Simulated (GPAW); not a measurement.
# Ti on a Zr site in ZrB: the Ti K absorption edge

Aim: near-edge spectra at the defect, next to it and farther off in Ti on a Zr site in ZrB.

Main program and level: GPAW 26.7.0; X-ray absorption from dipole matrix elements to empty bands, plane-wave PAW PBE.

### 1. Set-up

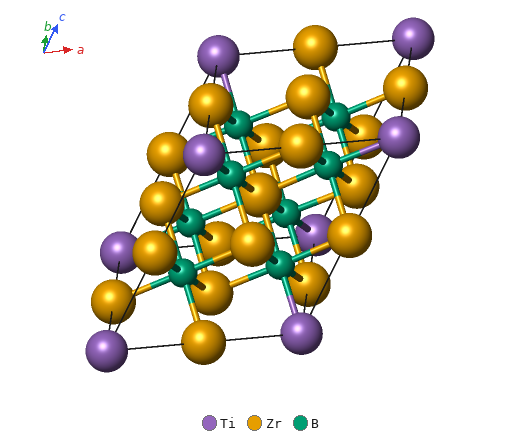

The starting structure, seen from a free direction (titanium purple, zirconium orange, boron teal). Bonds to atoms that aren't drawn are left out. Some periodic images of atoms are drawn too.

The cell holds 16 atoms: 1 Ti, 7 Zr and 8 B. Its edges and angles: a = 6.576 Å, b = 6.576 Å, c = 6.576 Å, α = 60.0°, β = 60.0°, γ = 60.0°. It derives from ZrB. Ti on a Zr site, neutral, in a 16-site supercell of ZrB.

Coordinates:

```xyz
16
Lattice="0.0000 4.6500 4.6500 4.6500 0.0000 4.6500 4.6500 4.6500 0.0000" Properties=species:S:1:pos:R:3 pbc="T T T"
Ti    4.6500    4.6603    0.0177
Zr    2.3250    2.3250    0.0000
Zr    2.3250    0.0000    2.3250
Zr    0.0000    2.3250    2.3250
Zr    4.6500    2.3250    2.3250
Zr    2.3250    4.6500    2.3250
Zr    2.3250    2.3250    4.6500
Zr    4.6500    4.6500    4.6500
B     2.3250    2.3250    2.3250
B     4.6421    4.6467    2.3210
B     4.6687    2.3498    4.6733
B     2.2949    4.6460    4.6429
B     6.9925    4.6518    4.6379
B     4.6671    6.9740    4.6170
B     4.7190    4.6248    7.0079
B     6.9750    6.9750    6.9750
```

### 2. Relaxation

The cell was built by hand, so its atoms are relaxed first: near-edge features follow bond lengths closely.

Contents of relax.py:

```python
import numpy as np
from ase import Atoms
from ase.parallel import parprint, paropen
from gpaw import GPAW, PW, FermiDirac, Mixer, MixerDif, setup_paths
from ase.optimize import BFGS

atoms = Atoms('TiZr7B8',
    cell=[[0, 4.65, 4.65],
     [4.65, 0, 4.65],
     [4.65, 4.65, 0]],
    scaled_positions=[[0.0030013, 0.0007959, 0.9992131],
     [0, 0, 0.5],
     [0, 0.5, 0],
     [0.5, 0, 0],
     [0, 0.5, 0.5],
     [0.5, 0, 0.5],
     [0.5, 0.5, 0],
     [0.5, 0.5, 0.5],
     [0.25, 0.25, 0.25],
     [0.2500628, 0.2490834, 0.7492247],
     [0.2531594, 0.7518485, 0.2521752],
     [0.7520425, 0.2464412, 0.2470932],
     [0.2470142, 0.7503935, 0.7533669],
     [0.7444977, 0.2483987, 0.7552854],
     [0.7434133, 0.7636715, 0.2511764],
     [0.75, 0.75, 0.75]],
    pbc=True)
atoms.calc = GPAW(legacy_gpaw=True, mode=PW(400, force_complex_dtype=True), xc='PBE', setups={},
    kpts={'size': (3, 3, 3), 'gamma': True}, occupations=FermiDirac(0.08),
    charge=0, mixer=Mixer(0.1, 5, 50), maxiter=150,
    convergence={'density': 0.0001, 'eigenstates': 1e-6}, txt='relax.txt')
steps = []
opt = BFGS(atoms, logfile='-')
opt.attach(lambda: steps.append([atoms.get_potential_energy(), float(np.linalg.norm(atoms.get_forces(), axis=1).max())]))
done = opt.run(fmax=0.06, steps=35)
out = dict(done=bool(done), steps=steps, frac=atoms.get_scaled_positions().tolist())
import json
with paropen('out.json', 'w') as f:
    json.dump(out, f)
```

On the command line:

```sh
$ OMP_NUM_THREADS=1 mpirun -n 4 gpaw python relax.py
```

Numbers of over 12 decimals in the logs are rounded to 6 here.

Output:

```text
Input parameters:
  convergence: {density: 0.0001,
                eigenstates: 1e-06}
  kpts: {gamma: True,
         size: (3, 3, 3)}
  maxiter: 150
  mixer: {backend: pulay,
          beta: 0.1,
          method: separate,
          nmaxold: 5,
          weight: 50}
  mode: {ecut: 400.0,
         force_complex_dtype: True,
         name: pw}
  occupations: {fixmagmom: False,
                name: fermi-dirac,
[...]
Forces in eV/Ang:
[...]
14 B     0.02112   -0.00708   -0.02933
 15 B     0.03107   -0.00859    0.00329
Step     Time          Energy          fmax
BFGS:    0 22:58:10     -115.189428        1.037787
BFGS:    1 22:58:27     -115.247337        0.828713
BFGS:    2 22:58:52     -115.361062        0.307798
BFGS:    3 22:59:09     -115.371383        0.268767
BFGS:    4 22:59:26     -115.376467        0.129338
BFGS:    5 22:59:41     -115.377648        0.036826
[key lines of the parts left out:]
Converged after 7 iterations.
Dipole moment: (-0.733773, 0.014978, -0.091217) |e|*Ang
Free energy:   -115.377648
Fermi level: 9.65201
```

The job ended after 2.4 min (4 MPI ranks of Arm Neoverse V1, shared host; peak memory 0.33 GiB).

In 5 steps the energy fell by 188 meV (energies extrapolated to zero smearing) and the largest force to 0.037 eV/Å. Atom 11 (B; the text counts from 1, the script from 0) is among those that moved most, by 0.10 Å.

### 3. Ground state of the crystal

The ground state comes first: it tells whether the system has a gap, which decides how the excited electron is treated.

Contents of scf.py:

```python
import numpy as np
from ase import Atoms
from ase.parallel import parprint, paropen
from gpaw import GPAW, PW, FermiDirac, Mixer, MixerDif, setup_paths
from gpaw.test import gen
setup_paths.insert(0, '.')
gen('Ti', name='nch1s', xcname='PBE', corehole=(1, 0, 0), write_xml=True)
from gpaw.mpi import world
world.barrier()

atoms = Atoms('TiZr7B8',
    cell=[[0, 4.65, 4.65],
     [4.65, 0, 4.65],
     [4.65, 4.65, 0]],
    scaled_positions=[[0.9998428, 0.0006215, 0.0003925],
     [0.9996252, 0.0000542, 0.5007906],
     [0.9991001, 0.5009968, 0.0004916],
     [0.4991238, 0.0011002, 0.0004206],
     [0.9992833, 0.5011454, 0.5003792],
     [0.4988826, 0.0010725, 0.500724],
     [0.4995703, 0.5001108, 0.0008022],
     [0.5001198, 0.5007851, 0.5004256],
     [0.2487709, 0.2507378, 0.2505918],
     [0.2411921, 0.2438154, 0.758105],
     [0.2424538, 0.7576661, 0.2429096],
     [0.7582184, 0.241959, 0.242368],
     [0.2417202, 0.7581618, 0.7588216],
     [0.7581655, 0.242557, 0.7579978],
     [0.7579654, 0.7594449, 0.2417713],
     [0.7491147, 0.7504119, 0.7505653]],
    pbc=True)
atoms.calc = calc = GPAW(legacy_gpaw=True, mode=PW(400, force_complex_dtype=True), xc='PBE', setups={0: 'nch1s'},
    kpts={'size': (4, 4, 4), 'gamma': True}, occupations=FermiDirac(0.05),
    charge=0, mixer=Mixer(0.1, 5, 50), maxiter=150,
    convergence={'density': 0.0001, 'eigenstates': 1e-6}, txt='scf.txt')
energy = atoms.get_potential_energy() + calc.get_reference_energy()
ef = calc.get_fermi_level()
out = dict(energy=energy, fermi=ef, forces=atoms.get_forces().tolist())
parprint(f'all-electron energy {energy:.4f} eV, Fermi level {ef:.4f} eV')
ev = np.array([[calc.get_eigenvalues(k, s) for k in range(len(calc.get_ibz_k_points()))] for s in range(calc.get_number_of_spins())])
out['homo'], out['lumo'], out['counts'] = ev[ev < ef].max(), ev[ev > ef].min(), sorted(set((ev < ef).sum((0, 2)).tolist()))
out['filled'] = (ev[:, 0] < ef).sum(1).tolist()
import json
with paropen('out.json', 'w') as f:
    json.dump(out, f)
```

On the command line:

```sh
$ OMP_NUM_THREADS=1 mpirun -n 4 gpaw python scf.py
```

Output:

```text
Input parameters:
  convergence: {density: 0.0001,
                eigenstates: 1e-06}
  kpts: {gamma: True,
         size: (4, 4, 4)}
  maxiter: 150
  mixer: {backend: pulay,
          beta: 0.1,
          method: separate,
          nmaxold: 5,
          weight: 50}
  mode: {ecut: 400.0,
         force_complex_dtype: True,
         name: pw}
  occupations: {fixmagmom: False,
                name: fermi-dirac,
                width: 0.05}
  setups: {0: nch1s}
  xc: PBE

Initialize ...

[... PAW data sets ...]

Reference energy: -713834.929934  # eV

Spin-paired calculation

[... convergence settings ...]
Symmetries present (total): 1
  [... symmetry matrices ...]

64 k-points: 4 x 4 x 4 Monkhorst-Pack grid + [1/8,1/8,1/8]
36 k-points in the irreducible part of the Brillouin zone
       k-points in crystal coordinates                weights
   0:     0.00000000    0.00000000    0.00000000          1/64
   1:     0.00000000    0.00000000    0.25000000          2/64
   2:     0.00000000    0.00000000    0.50000000          1/64
   3:     0.00000000    0.25000000   -0.25000000          2/64
   4:     0.00000000    0.25000000    0.00000000          2/64
   5:     0.00000000    0.25000000    0.25000000          2/64
   6:     0.00000000    0.25000000    0.50000000          2/64
   7:     0.00000000    0.50000000    0.00000000          1/64
   8:     0.00000000    0.50000000    0.25000000          2/64
   9:     0.00000000    0.50000000    0.50000000          1/64
          ...
  35:     0.50000000    0.50000000    0.50000000          1/64

Wave functions: Plane wave expansion
  Cutoff energy: 400.000 eV
  Number of coefficients (min, max): 3615, 3695
  Pulay-stress correction: 0.000000 eV/Ang^3 (de/decut=0.000000)
  Using FFTW library
  Wavefunction extrapolation:
    Improved wavefunction reuse through dual PAW basis

Occupation numbers: Fermi-Dirac:
  width: 0.0500  # eV

Eigensolver
   Davidson(niter=2)

Densities:
  Coarse grid: 32*32*32 grid
  Fine grid: 64*64*64 grid
  Total Charge: 0.000000

Density mixing:
  Method: separate
  Backend: pulay
  Linear mixing parameter: 0.1
  old densities: 5
  Width of damping distribution: 1.1
  Damping of long wavelength oscillations: 50

[... Hamiltonian set-up ...]
Number of atoms: 16
Number of atomic orbitals: 136
Number of bands in calculation: 76
Number of valence electrons: 120
Bands to converge: occupied

... initialized

Initializing position-dependent things.

Density initialized from atomic densities
Creating initial wave functions:
  76 bands from LCAO basis set

                     Zr    B
              Zr    B

               Zr    B
        Ti    B     Zr    B
             Zr   B

              Zr    B
       Zr    B

Atomic positions and initial magnetic moments

Positions:
   0 Ti     0.004715    4.651094    4.652159    ( 0.0000,  0.0000,  0.0000)
   1 Zr     2.328928    6.976933    4.648509    ( 0.0000,  0.0000,  0.0000)
   2 Zr     2.331921    4.648101    6.975451    ( 0.0000,  0.0000,  0.0000)
   3 Zr     0.007072    2.322881    2.326042    ( 0.0000,  0.0000,  0.0000)
   4 Zr     4.657089    6.973431    6.976993    ( 0.0000,  0.0000,  0.0000)
   5 Zr     2.333354    4.648171    2.324791    ( 0.0000,  0.0000,  0.0000)
   6 Zr     2.329245    2.326732    4.648517    ( 0.0000,  0.0000,  0.0000)
[...]
13 B      4.652580    7.050159    4.653360    ( 0.0000,  0.0000,  0.0000)
  14 B      4.655655    4.648776    7.055958    ( 0.0000,  0.0000,  0.0000)
  15 B      6.979544    6.973512    6.972799    ( 0.0000,  0.0000,  0.0000)

Unit cell:
           periodic     x           y           z      points  spacing
  1. axis:    yes    0.000000    4.650000    4.650000    32     0.1678
  2. axis:    yes    4.650000    0.000000    4.650000    32     0.1678
  3. axis:    yes    4.650000    4.650000    0.000000    32     0.1678

  Lengths:   6.576093   6.576093   6.576093
  Angles:   60.000000  60.000000  60.000000

Effective grid spacing dv^(1/3) = 0.1831

iter:   1  -121.852899
iter:   2  -118.615950   -0.81  -1.04
iter:   3  -114.930242   -0.24  -1.14
iter:   4  -114.981259   -1.15  -1.64
iter:   5  -115.039262   -2.13  -1.74
iter:   6  -115.216018   -2.08  -1.81
iter:   7  -115.133250   -1.72  -1.98
iter:   8  -115.131223   -2.69  -2.48
iter:   9  -115.115393c  -2.61  -2.51
iter:  10  -115.115232c  -3.40  -2.93
iter:  11  -115.115232c  -4.09  -2.90
iter:  12  -115.113261c  -3.36  -2.89
iter:  13  -115.113045c  -4.90  -3.52
iter:  14  -115.113020c  -6.04c -3.95
iter:  15  -115.113097c  -5.24  -4.04c
iter:  16  -115.113012c  -5.86  -3.92
iter:  17  -115.113012c  -6.65c -4.59c

Converged after 17 iterations.

Dipole moment: (-0.733645, 0.014967, -0.091221) |e|*Ang

Energy contributions relative to reference atoms: (reference = -713834.929934)

Kinetic:       +204.915930
Potential:     -182.873146
External:        +0.000000
XC:            -138.916006
Entropy (-ST):   -0.090469
Local:           +1.805445
SIC:             +0.000000
--------------------------
Free energy:   -115.158247
Extrapolated:  -115.113012

Showing only first 2 kpts
 Kpt  Band  Eigenvalues  Occupancy
  0    58     11.58670    0.00000
  0    59     11.58681    0.00000
  0    60     11.58709    0.00000
  0    61     12.07012    0.00000

  1    58     10.58097    0.00000
  1    59     11.06449    0.00000
  1    60     11.07038    0.00000
  1    61     11.11495    0.00000

Fermi level: 9.79876

No gap
No difference between direct/indirect transitions

Forces in eV/Ang:
  0 Ti   -0.00741    0.01217    0.01916
  1 Zr    0.00437   -0.00977    0.00944
  2 Zr   -0.00262    0.01079   -0.00079
  3 Zr   -0.02534    0.01029    0.00274
  4 Zr   -0.02588    0.00497   -0.00730
  5 Zr   -0.02222    0.00943    0.00796
  6 Zr    0.00006   -0.00440    0.00923
[...]
13 B     0.01409    0.02957   -0.01770
 14 B     0.01843   -0.00496   -0.00264
 15 B     0.02696   -0.00445    0.00753
Scalar-relativistic atomic PBE calculation for Ti (Titanium, Z=22)
Core hole in 1s state (1s occupation: 2.0)
600 radial gridpoints.
|------------------------------------------------|
|------------------------------------------------|
[... the atom generator's iteration count ...]

Energy contributions:
-------------------------
Kinetic:     +860.511654
XC:           -41.917692
Potential:  -1672.060769
-------------------------
Total:       -853.466807

state      eigenvalue         ekin         rmax
-----------------------------------------------
1s^2.0 :  -178.884102   236.117456        0.046
2s^2.0 :   -19.728922    40.906723        0.269
2p^6.0 :   -16.326572    39.665249        0.220
3s^2.0 :    -2.301366     8.380954        0.869
3p^6.0 :    -1.428160     7.112963        0.902
3d^2.0 :    -0.156485     3.683416        0.981
4s^2.0 :    -0.164137     0.832643        2.921
4p^0.0 :    -0.053893     0.437167        3.813
-----------------------------------------------
(units: Bohr and Hartree)

Generating PAW setup
Kinetic energy of the core from tauc = 796.397006
Cutoffs:
rc(s)=2.400
rc(p)=2.000
rc(d)=2.000
rc(vbar)=1.800
rc(comp)=2.300
rc(nct)=2.400

Kinetic energy of the core states: 792.039849
Charge: 0.0
Core electrons: 10.0
Valence electrons: 12.0
Pseudo-core charge: 0.000001
Shape function alpha=1.890
Pseudo-electron charge 6.356241
state    eigenvalue         norm
--------------------------------
3s(2) :    -2.301366     0.296262
4s(2) :    -0.164137     0.992018
3p(6) :    -1.428160     0.433832
4p(0) :    -0.053893     0.982293
3d(2) :    -0.156485     0.588344
*d    :     0.843515
--------------------------------

Diagonalizing with gridspacing h=0.050

state   all-electron     PAW
-------------------------------
3s:      -2.301366    -2.301666
3p:      -1.428160    -1.428851
3d:      -0.156485    -0.156983
*f:                    0.063889
-------------------------------
all-electron energy -713950.0429 eV, Fermi level 9.7988 eV
```

Run time: 94 s. Hardware: 4 MPI ranks; peak memory 0.38 GiB.

The mesh shows no gap, so the system is treated as a metal and the core electron is put at the Fermi level (neutral cell).

### 4. Reference energy of the cell

The photon energy needs a difference of total energies, so the cell and mesh of the coming hole run are first run without a hole.

scf.py, as its differences from that of step 3:

```diff
@@ -32,3 +32,3 @@
 atoms.calc = calc = GPAW(legacy_gpaw=True, mode=PW(400, force_complex_dtype=True), xc='PBE', setups={0: 'nch1s'},
-    kpts={'size': (4, 4, 4), 'gamma': True}, occupations=FermiDirac(0.05),
+    kpts={'size': (3, 3, 3), 'gamma': True}, occupations=FermiDirac(0.1),
     charge=0, mixer=Mixer(0.1, 5, 50), maxiter=150,
```

Output:

```text
Input parameters:
  convergence: {density: 0.0001,
                eigenstates: 1e-06}
  kpts: {gamma: True,
         size: (3, 3, 3)}
  maxiter: 150
  mixer: {backend: pulay,
          beta: 0.1,
          method: separate,
          nmaxold: 5,
          weight: 50}
  mode: {ecut: 400.0,
         force_complex_dtype: True,
         name: pw}
  occupations: {fixmagmom: False,
                name: fermi-dirac,
[...]
4s(2) :    -0.164137     0.992018
3p(6) :    -1.428160     0.433832
4p(0) :    -0.053893     0.982293
3d(2) :    -0.156485     0.588344
*d    :     0.843515
--------------------------------

Diagonalizing with gridspacing h=0.050

state   all-electron     PAW
-------------------------------
3s:      -2.301366    -2.301666
3p:      -1.428160    -1.428851
3d:      -0.156485    -0.156983
*f:                    0.063889
-------------------------------
all-electron energy -713950.2194 eV, Fermi level 9.6851 eV
[key lines of the parts left out:]
Converged after 18 iterations.
Dipole moment: (-0.734039, 0.015056, -0.091160) |e|*Ang
Free energy:   -115.429678
Fermi level: 9.68506
```

Elapsed: 49 s, on 4 MPI ranks; peak memory 0.33 GiB; 3.3 min of CPU time.

Reference energy: -713950.219 eV with the cores included.

(Continued in part 2 of 3.)

[Banner, clock and machine lines of the logs are left out without a mark of their own.]

[Logs are printed without paths, hosts, clocks, repeated set-up lines and the standing remarks that a program may print on its own settings, such as how far it seeks lower states.]

[Hosts, paths, dates, database ids (printed as entryN), source tags and the programs' standing remarks are cut or masked in the printed files.]

[Lists of maxima count a maximum above −3 eV only where it reaches 4 % of the highest in the window and stands out from its surroundings by 2 % of it (1.5 % where it reaches 55 %); shoulders and weaker maxima are passed over, and of the rest the first, up to two pre-edge ones and the few strongest are named.]
